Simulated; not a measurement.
## Single-point calculation of Mg₄HO₈ (charge +1)

- system: Mg₄HO₈ (defect cell, 13 atoms in the cell, total charge +1)
- method: DFT LDA, scalar-relativistic, plane waves, PAW, PAW set soft_1, no spin polarisation

The structure derives from a Materials Project entry. Figures and captions count atoms from 1; the log counts them from 0 in places.

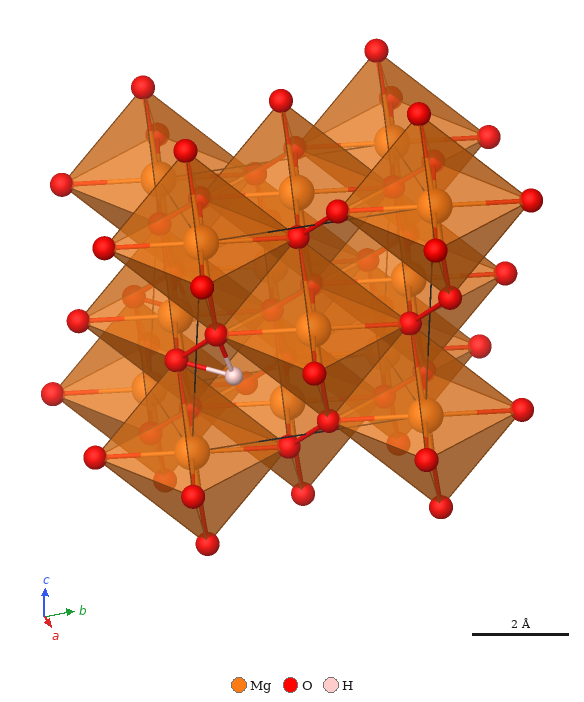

Fig. 1: The input geometry (polyhedral view of the cell of the calculation, seen slightly off an axis; polyhedra are completed across the faces of the cell).

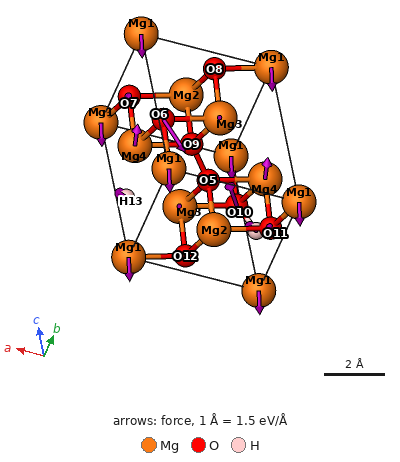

Fig. 2: Forces on the atoms as pink arrows (ball-and-stick view of the cell of the calculation, seen at an oblique angle; atoms are numbered from 1 in the order of the input); the smallest are left out. The largest act on O6, O10 (2.04 eV/Å); H13 (1.40 eV/Å); Mg1, Mg4 (1.27 eV/Å). The geometry is not a stationary point of this energy.

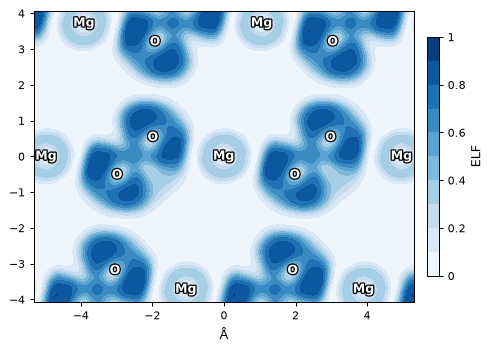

Fig. 3: ELF on the (101̄) plane of the calculation cell. The section cuts through Mg and O sites. O–O (1.45 Å): the ELF peaks at about 0.70 between the atoms. Mg–O (2.05 Å): the ELF is about 0.40 at the midpoint. The fields are those of the smooth PAW valence density.

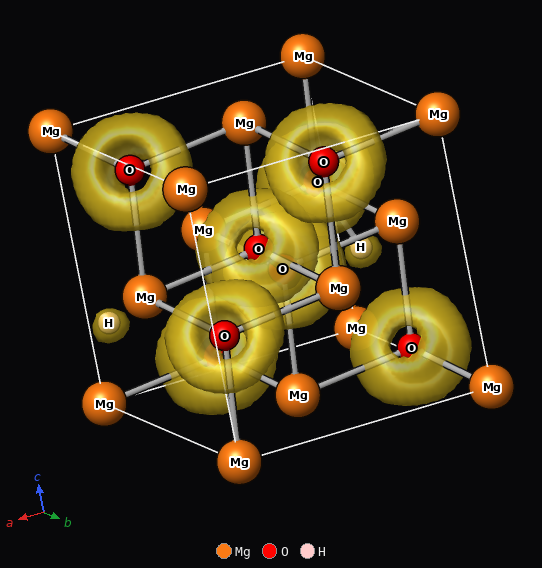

Fig. 4: Isosurface of the electron localisation function at 0.75 (yellow), seen at an oblique angle. Only the valence region is drawn (cores and ρ < 0.01 e/Å³ removed). Sticks mark near contacts. The outline is the calculation cell. Along the contacts the grid gives the following. O–O (1.45 Å): the ELF peaks at about 0.75 between the atoms, which marks a shared electron pair.

The input that produced these results follows, with the program's output.

Input file
```yaml
crystal:
  lattice:
    - [-3.1159510607, -1.7989951837, 3.425573254]
    - [3.1159510607, -1.7989951837, 3.425573254]
    - [0.0, 3.5979903674, 3.425573254]
  atoms:
    - { symbol: Mg, position: [0.0, 0.0, 0.0] }
    - { symbol: Mg, position: [0.5, 0.5, 0.0] }
    - { symbol: Mg, position: [0.5, 0.0, 0.5] }
    - { symbol: Mg, position: [0.0, 0.5, 0.5] }
    - { symbol: O, position: [0.4294242759, 0.4294242759, 0.4294242759] }
    - { symbol: O, position: [0.9294242759, 0.9294242759, 0.4294242759] }
    - { symbol: O, position: [0.9294242759, 0.4294242759, 0.9294242759] }
    - { symbol: O, position: [0.4294242759, 0.9294242759, 0.9294242759] }
    - { symbol: O, position: [0.5705757241, 0.5705757241, 0.5705757241] }
    - { symbol: O, position: [0.0705757241, 0.0705757241, 0.5705757241] }
    - { symbol: O, position: [0.0705757241, 0.5705757241, 0.0705757241] }
    - { symbol: O, position: [0.5705757241, 0.0705757241, 0.0705757241] }
    - { symbol: H, position: [1.0000207325, 1.1666873991, 0.3333540658] }
total_charge: 1
basis:
  ecutwfc: 420
kpoints:
  mp_grid: { grid: [6, 6, 6] }
hamiltonian:
  xc: lda
  pseudopotentials: { kind: paw, paw: { folder: soft_1 } }
scf:
  occupations: { method: gaussian, width: 0.05 }
output:
  forces: true
  stress: true
  eigenvalues: true
  write_density: true
  write_potential: true
  elf: true
  volumetric_format: npy
```

Command:
```bash
dft run input.yaml --threads 4 --pin off --max-ram 8192MiB --backend cpu --events-out ev --progress --plain --runs-dir out
```

Log
```
Warning: [file] the record states the generating functional pbe (its physics header spells it `PBE`), which answers neither for hamiltonian.xc's functional nor for the lda family's — results may be inconsistent (PPs are generated against a specific XC)
Warning: [file] the record states the generating functional pbe (its physics header spells it `PBE`), which answers neither for hamiltonian.xc's functional nor for the lda family's — results may be inconsistent (PPs are generated against a specific XC)
Warning: [file] the record states the generating functional pbe (its physics header spells it `PBE`), which answers neither for hamiltonian.xc's functional nor for the lda family's — results may be inconsistent (PPs are generated against a specific XC)
Engine: dft, aarch64-unknown-linux-gnu
Pseudopotentials: kind: paw
Pseudopotential: Mg, paw, valence charge 10, recommended cutoff 420 eV (normal), [file]
Pseudopotential: O, paw, valence charge 6, recommended cutoff 420 eV (normal), [file]
Pseudopotential: H, paw, valence charge 1, recommended cutoff 420 eV (normal), [file]
Functional definition: SPW92
  exchange = slater_x
  correlation = pw_c
Crystal: 13 atoms, lattice volume = 115.214 Å³
Basis set: ecut = 420 eV, 2261 PW (Γ)
Bands: 57, of which v1, the nominal top of the filled ones, is band 44 counted from 1 (43 counted from 0)
Symmetry: 1 space group operations
Space group: P1 (ITA 1), of the structure as read, at distance tolerance 4.9e-5 Å
k-points: 112 of 216 (time reversal used)
Non-local potential: Mg, projectors of the file, l = 0: 3, l = 1: 2, l = 2: 1
Non-local potential: O, projectors of the file, l = 0: 2, l = 1: 2, l = 2: 1
Non-local potential: H, projectors of the file, l = 0: 2, l = 1: 1
PAW form: soft (Blöchl's): semilocal exchange-correlation on the pseudo side does not see the compensation charge
PAW frozen core: Mg, regenerated for the run's functional, and the local potential with it (the file was generated under x = pbe(κ = 0.804, μ = 0.2195149727645171), c = pbe(β = 0.06672455060314922))
PAW frozen core: O, regenerated for the run's functional, and the local potential with it (the file was generated under x = pbe(κ = 0.804, μ = 0.2195149727645171), c = pbe(β = 0.06672455060314922))
PAW one-centre angular grid: Mg, 110 points (default); XC on 64 Gauss nodes
PAW one-centre angular grid: O, 110 points (default); XC on 64 Gauss nodes
PAW one-centre angular grid: H, 110 points (default); XC on 64 Gauss nodes
Initial density: superposition of atomic densities (chi_scale 0.1, normalization cell, long waves kept (reshape's long-wave potential 0.01 eV rms))
Initial wavefunctions: pseudopotential atomic-orbital guess
Functional: x = slater, c = lda
SCF iter   1: F=—  HF=-12077.843423 eV  |F-HF|=—  |Δ(HF+E_count)|=         —  Δρ=1.52e-1  dr2=1.80e1  ethr=3.10e-3  ⟨swp⟩=6.0  Hψ=27200  notcnv=0  defer=29
preconditioner: auto → Resta (q_TF=auto, 2.608 Å⁻¹)  ε∞=3.7  [insulator: Δε(μ)=3.024 eV  Ē_g=15.703 eV  σ=0.050 eV  W_gap=1.00  n_scr=26 (ndim 8)  ℏωp=25.9 eV  f_vac=0.000  D(μ)=0.00/eV (n_scr^D=0)  ε∞_Penn≈3.7]
SCF iter   2: F=—  HF=-12071.967258 eV  |F-HF|=—  |Δ(HF+E_count)|=    5.88e0  Δρ=7.50e-2  dr2=4.98e0  ethr=3.10e-3  ⟨swp⟩=3.0  Hψ=13011  notcnv=0  defer=858
SCF iter   3: F=—  HF=-12069.997829 eV  |F-HF|=—  |Δ(HF+E_count)|=    1.97e0  Δρ=1.08e-2  dr2=1.88e-1  ethr=3.10e-3  ⟨swp⟩=3.0  Hψ=11144  notcnv=0  defer=858
SCF iter   4: F=—  HF=-12069.933527 eV  |F-HF|=—  |Δ(HF+E_count)|=   6.43e-2  Δρ=3.10e-3  dr2=1.11e-2  ethr=2.14e-4  ⟨swp⟩=3.0  Hψ=12906  notcnv=0  defer=871
SCF iter   5: F=—  HF=-12069.931352 eV  |F-HF|=—  |Δ(HF+E_count)|=   2.18e-3  Δρ=7.36e-4  dr2=4.78e-4  ethr=1.27e-5  ⟨swp⟩=2.0  Hψ=7767  notcnv=0  defer=871
SCF iter   6: F=—  HF=-12069.931344 eV  |F-HF|=—  |Δ(HF+E_count)|=   7.36e-6  Δρ=1.39e-4  dr2=2.42e-5  ethr=5.43e-7  ⟨swp⟩=2.0  Hψ=8531  notcnv=0  defer=871
SCF iter   7: F=—  HF=-12069.931345 eV  |F-HF|=—  |Δ(HF+E_count)|=   7.89e-7  Δρ=4.55e-5  dr2=2.16e-6  ethr=2.75e-8  ⟨swp⟩=2.5  Hψ=9529  notcnv=0  defer=871
SCF iter   8: F=-12069.931345 eV  HF=-12069.931345 eV  |F-HF|=2.38e-8  |Δ(HF+E_count)|=   7.10e-7  Δρ=7.76e-6  dr2=9.40e-8  ethr=1.14e-10  ⟨swp⟩=15.2  Hψ=53585  notcnv=0
SCF 1 converged in 8 iterations: F = -12069.931345 eV  dr2 = 9.40e-8
  greatest PAW one-centre occupation: 1.000 electrons in one spin orbital (limit 2), on the Mg atom at site 3 (counted from 0), in its partial waves of l = 1
SCF converged after 8 iterations
Free energy (F): -12069.931345 eV
Harris-Foulkes:  -12069.931345 eV  (|F-HF|=2.38e-8)
Internal energy: -12069.931345 eV  (E = F + TS)
E sigma→0 (E₀):  -12069.931345 eV
Fermi energy:    8.239170 eV
--- Per-component energies (eV) ---
  E_band       = -1361.148916
  E_kinetic    = 1633.979680
  E_local      = -8660.003175  (includes V_loc(G=0)·N_el)
  E_nonlocal   = 1216.233058
  E_hartree    = 2918.138229
  E_xc         = -671.989717
  E_vxc        = -865.546785  (∫ρ·V_xc dr)
  E_paw        = -2326.936116  (= ΣΔE_a)
  E_vpaw       = -522.094185  (= ΣTr[D̂ρ^β])
  E_aug_tail   = 0.005595  (compensation charges beyond the density's cutoff)
  E_ewald      = -6180.736187
  E_core_change = 1.377289  (= ΣΔE_core)
  E_smearing   = -0.000000  (= −TS)
  E_closure    = -0.000000  (closes the sum)
  E_deformation_potential = 15.550209  (in the stress; not in F)
  Σ components = -12069.931345   (vs F -12069.931345, Δ=0.00e0)
--- Forces (eV/Å), atoms counted from 1 ---
  atom   1  Mg    -0.34241558    -0.51506305    -1.10218270
  atom   2  Mg     0.04892652    -0.08487799     0.00008157
  atom   3  Mg    -0.10746816     0.18534434     0.00026392
  atom   4  Mg     0.61858725     0.03888415     1.10362837
  atom   5  O     -0.05562558     0.00744445    -0.00138831
  atom   6  O      0.55684172    -0.76297857    -1.80969719
  atom   7  O     -0.22005225     0.34110792    -0.10521894
  atom   8  O      0.05230049     0.05134588     0.06195271
  atom   9  O     -0.07064156    -0.01958268    -0.06211859
  atom  10  O      0.38381529    -0.86662984     1.80736383
  atom  11  O     -0.18568044     0.36151419     0.10493216
  atom  12  O      0.02144907     0.05190684     0.00122686
  atom  13  H     -0.70003911     1.21158862     0.00115710
  max |Σ_I F_I| component: 4.27e-6 eV/Å
--- Stress (GPa, compression-positive) ---
        7.070827       2.594414       2.432842
        2.594414       4.073759       1.401271
        2.432841       1.401271      15.530199
  P = ⅓ Tr σ = 8.8916 GPa (88.916 kbar)
--- Band table (eV; the first three rows and the last of 112) ---
  k-point 0: bands = ["-65.4392", "-65.4373", "-65.0530", "-64.4788", "-32.9803", "-32.9671", "-32.8700", "-32.8447", "-32.8395", "-32.8361", "-32.5617", "-32.4785", "-32.4686", "-31.9384", "-31.9278", "-31.9198", "-17.0384", "-14.1807", "-13.6644", "-13.4784", "-9.4987", "-7.6814", "-7.4444", "-6.8627", "-2.4391", "-1.5518", "0.1125", "0.3001", "0.8966", "0.9627", "1.6058", "2.0649", "2.3725", "2.7391", "3.6233", "3.6424", "3.6625", "4.2063", "5.0849", "5.8785", "6.2186", "7.0107", "7.1601", "7.3234", "9.5605", "9.6368", "11.2462", "11.4195", "12.4158", "13.3920", "14.3599", "15.0798", "16.9985", "18.2037", "18.7780", "19.0763", "19.7906"]
  k-point 1: bands = ["-65.4391", "-65.4374", "-65.0530", "-64.4788", "-32.9794", "-32.9679", "-32.8685", "-32.8466", "-32.8392", "-32.8362", "-32.5618", "-32.4785", "-32.4687", "-31.9384", "-31.9280", "-31.9199", "-17.0289", "-14.1639", "-13.6574", "-13.4973", "-9.5069", "-7.6902", "-7.4333", "-6.9296", "-2.4091", "-1.4852", "0.0636", "0.2494", "0.9151", "1.0768", "1.7205", "2.0385", "2.3763", "2.7179", "3.4800", "3.5200", "3.6797", "4.2293", "5.1399", "5.8232", "6.2561", "6.9528", "7.0817", "7.2294", "9.6155", "9.8786", "11.2838", "11.4654", "12.3750", "13.6463", "14.5672", "15.2545", "16.9313", "18.0480", "18.5815", "18.9183", "19.2991"]
  k-point 2: bands = ["-65.4388", "-65.4378", "-65.0530", "-64.4788", "-32.9769", "-32.9702", "-32.8641", "-32.8515", "-32.8384", "-32.8367", "-32.5621", "-32.4785", "-32.4689", "-31.9385", "-31.9285", "-31.9200", "-17.0097", "-14.1274", "-13.6420", "-13.5398", "-9.5233", "-7.7097", "-7.3824", "-7.0885", "-2.3542", "-1.3328", "-0.0485", "0.2761", "0.7559", "1.3464", "1.9664", "2.0042", "2.3852", "2.7921", "3.0712", "3.3262", "3.7162", "4.2627", "5.2289", "5.7030", "6.3957", "6.7196", "6.9774", "7.0481", "9.7270", "10.4026", "11.3599", "11.5997", "12.2466", "14.1088", "14.9379", "15.7613", "16.9596", "17.6068", "18.1810", "18.6432", "18.8966"]
  k-point 111: bands = ["-65.4392", "-65.4373", "-65.0530", "-64.4788", "-32.9844", "-32.9643", "-32.8719", "-32.8439", "-32.8397", "-32.8367", "-32.5623", "-32.4789", "-32.4690", "-31.9388", "-31.9281", "-31.9203", "-16.9480", "-13.9784", "-13.6008", "-13.5695", "-9.8745", "-8.0324", "-7.1826", "-7.0033", "-2.5431", "-1.2603", "-0.1716", "0.2088", "0.3734", "0.9261", "1.9398", "2.0090", "2.5388", "3.3462", "3.3562", "3.5499", "3.9328", "4.6366", "5.9880", "6.1274", "6.2729", "6.3398", "7.3068", "7.3282", "9.1501", "9.7130", "10.9740", "11.8751", "12.0080", "13.8227", "15.3197", "15.9680", "16.8336", "17.0830", "17.6464", "18.2677", "18.6658"]
```

Summary

- outcome: converged
- electrons treated: 88
- free energy: −12069.9313 eV
- Fermi energy: 8.239 eV
- gap on the k-point mesh: 1.82 eV
- pressure: 8.89 GPa
- largest force (length of the vector): 2.041 eV/Å
- hardware: 4 threads of Arm Neoverse V2, 24 GiB of memory available, shared host
- wall time: 23 s (CPU time 92 s)
- peak memory: 0.75 GiB

Notes

The program warns: the PAW datasets were made with another functional.
